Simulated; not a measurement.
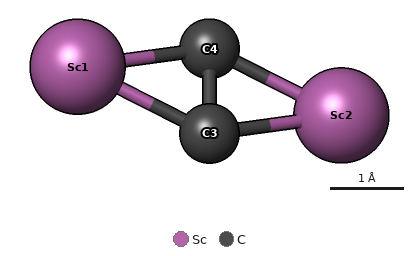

Fig. 1: The structure (ball-and-stick view, seen at a tilt; atoms are numbered from 1 in the order of the input). Sticks mark near contacts. Bond lengths as drawn: C–C 1.39 Å and C–Sc 2.03 Å.

C2Sc2: single-point calculation

- system: C2Sc2
- method: RKS PBE0-D4/def2-TZVP

The geometry comes from this level: PBE0-D4/def2-SVP. Figures and captions count atoms from 1; the log counts them from 0 in places.

The program's output:
```
Functional definition: PBE0
  name "PBE0"
  cite "Adamo & Barone, J. Chem. Phys. 110, 6158 (1999) doi:10.1063/1.478522"
  cite "Perdew, Burke & Ernzerhof, Phys. Rev. Lett. 77, 3865 (1996) doi:10.1103/PhysRevLett.77.3865"
  parent pbe
  parameter a = 0.25
  parameter kappa = 0.804
  parameter beta = 0.06672455060314922
  exchange = (1 - a)*pbe_x(kappa = kappa, mu = beta*pi^2/3) + a*exact_x
  correlation = pbe_c(beta = beta)
these checks for a lower state are left out or cut short: starts
1277 factors; integrals over basis functions are off by at most 5.9e-4 eV
mean field evaluation 1: about -43454.6823 eV, gradient 8.8e1 eV
mean field evaluation 2: about -43456.1197 eV, gradient 1.6e0 eV
mean field evaluation 4: about -43456.2052 eV, gradient 4.4e-1 eV
mean field evaluation 8: about -43456.2058 eV, gradient 2.7e-5 eV
mean field -43456.20575556 eV, -1596.9861058427 hartree, gradient 2.7e-5 eV, S^2 0.000000; 0 other end points of the search recorded, 0 dependent functions left out
the calculation of the forces begins
reference -43456.20578154 eV, -1596.9861067975 hartree; 27, 27 occupied and 125, 125 virtual orbitals, 1277 factors
Total energy: -43456.31111796 eV, -1596.9899778393 hartree
Atom 0 at    -0.175746     1.898925     0.000027 Å, force    -0.027051     0.241632     0.000581 eV/Å
Atom 1 at     0.177022    -1.898813    -0.000444 Å, force     0.017910    -0.242259     0.000521 eV/Å
Atom 2 at    -0.691398    -0.064226     0.037257 Å, force     1.033721     0.095937    -0.055751 eV/Å
Atom 3 at     0.690122     0.064114    -0.036840 Å, force    -1.024580    -0.095310     0.054649 eV/Å
Dipole moment:     0.001205     0.000159    -0.000341 e Å
Checks for a lower state left out: starts
```

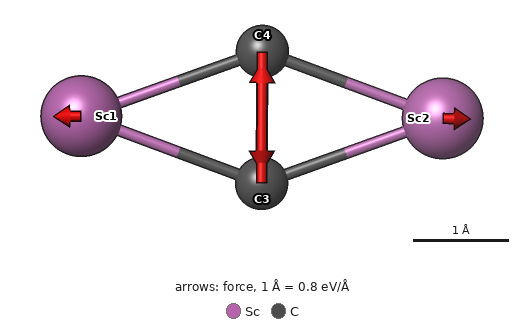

Fig. 2: Forces on the atoms as red arrows (ball-and-stick view, seen at a tilt; atoms are numbered from 1 in the order of the input). The largest act on C3 (1.04 eV/Å); C4 (1.03 eV/Å). The geometry is not a stationary point of this energy.

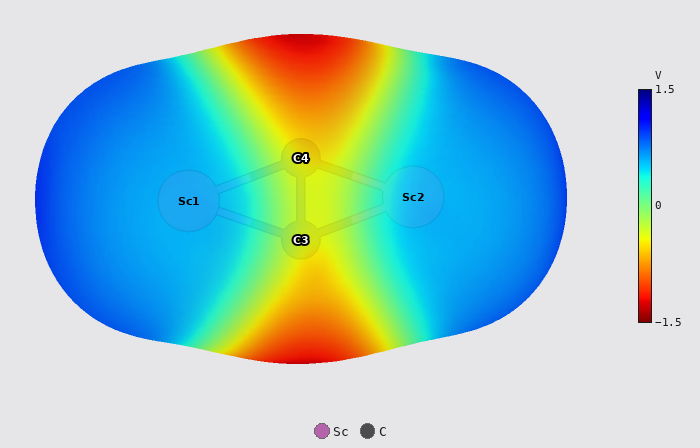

Fig. 3: The electrostatic potential painted on the density surface at 0.001 e/bohr³, seen face on; red is negative and blue positive. A positive charge is drawn to the negative regions and a negative charge to the positive ones.

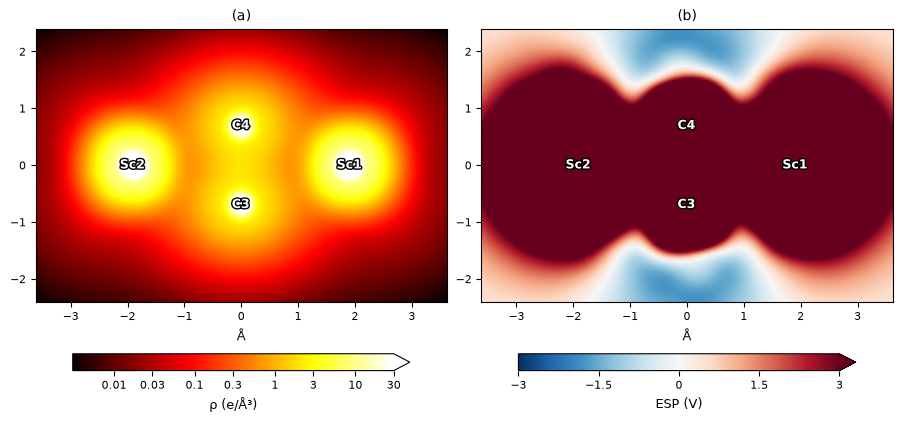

Fig. 4: (a) electron density; (b) electrostatic potential on the molecular plane. The section cuts through Sc and C sites. C–Sc (2.03 Å): ρ is about 0.74 e/Å³ halfway.

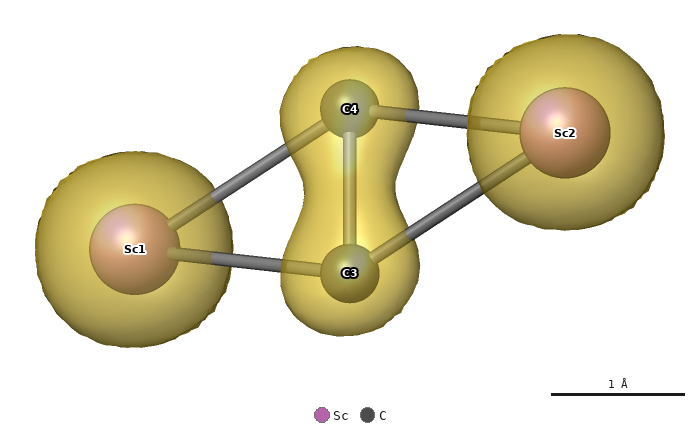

Fig. 5: Isosurface of the electron density at 1.5 e/Å³ (yellow), seen at a tilt. At this value the surface falls into three separate pieces. It is pinched off along the C–Sc (2.03 Å) contacts. On the grid the lowest density along these lines, outside the cores, is 2 e/Å³ (C–C, 1.39 Å) and 0.74 e/Å³ (C–Sc, 2.03 Å).

The run was set up as follows.

The input:
```yaml
crystal:
  periodic: [false, false, false]
  atoms:
    - {symbol: Sc, position_ang: [-0.175746, 1.898925, 0.000027]}
    - {symbol: Sc, position_ang: [0.177022, -1.898813, -0.000444]}
    - {symbol: C, position_ang: [-0.691398, -0.064226, 0.037257]}
    - {symbol: C, position_ang: [0.690122, 0.064114, -0.036840]}
basis:
  gaussian: {orbitals: def2-TZVP, initial_orbitals: start.molden}
hamiltonian: {xc: pbe0, dispersion: d4}
scf: {omitted_lower_state_checks: [starts]}
output: {forces: true, orbitals: {seedname: orbitals}}
```

Command:
```bash
dft run in.yaml --threads 4 --pin off --events-out ev --progress --plain --max-ram 3916MiB
```

Key numbers:

| quantity | value |
| --- | --- |
| outcome | converged |
| total energy | −43456.3111 eV |
| mean-field energy | −43456.2058 eV |
| dispersion energy | −0.1053 eV |
| SCF solution under orbital rotations | stable |
| HOMO | −3.42 eV |
| LUMO | −2.59 eV |
| largest force (length of the vector) | 1.040 eV/Å |
| dipole moment | 0.01 D |
| hardware | 4 threads of Arm Neoverse V2, 23 GiB of memory available, shared host |
| wall time | 3.2 s (CPU time 11 s) |
| peak memory | 0.35 GiB |
